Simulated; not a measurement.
# How the atoms sit in In₅AgSe₈

In₅AgSe₈ (space group P4̄2m, No. 111), with a = 5.778 Å and c = 11.664 Å. The picture shows the structure after relaxing cell and atoms with PBEsol.

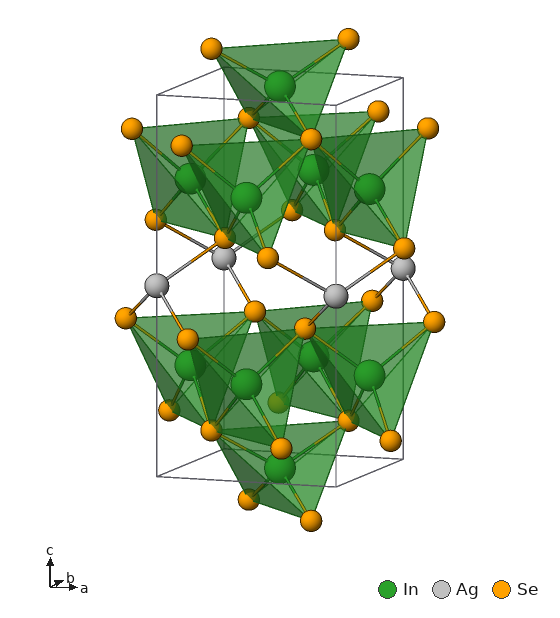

The In atoms sit inside the shaded polyhedra. The frame is the conventional cell. Atoms beyond the cell are drawn where they complete the neighbours of those inside.

Each In has four Se neighbours, 2.56–2.66 Å away, at the corners of a tetrahedron. Around each Ag lie four Se, at the corners of a distorted tetrahedron, 2.62 Å away. The InSe₄ tetrahedra share corners with one another. No two AgSe₄ tetrahedra have an atom in common. Taken together, the bonds run through the whole crystal in three dimensions.

With 1 formula unit in a cell of 389.4 Å³ the density is 5.60 g/cm³.

Cost of the run (cell relaxation, PBEsol, In5AgSe8, 14 atoms, k-mesh 8×8×4, cutoff 420 eV): 3.8 min of wall time on 8 threads of Arm Neoverse V2, shared host.
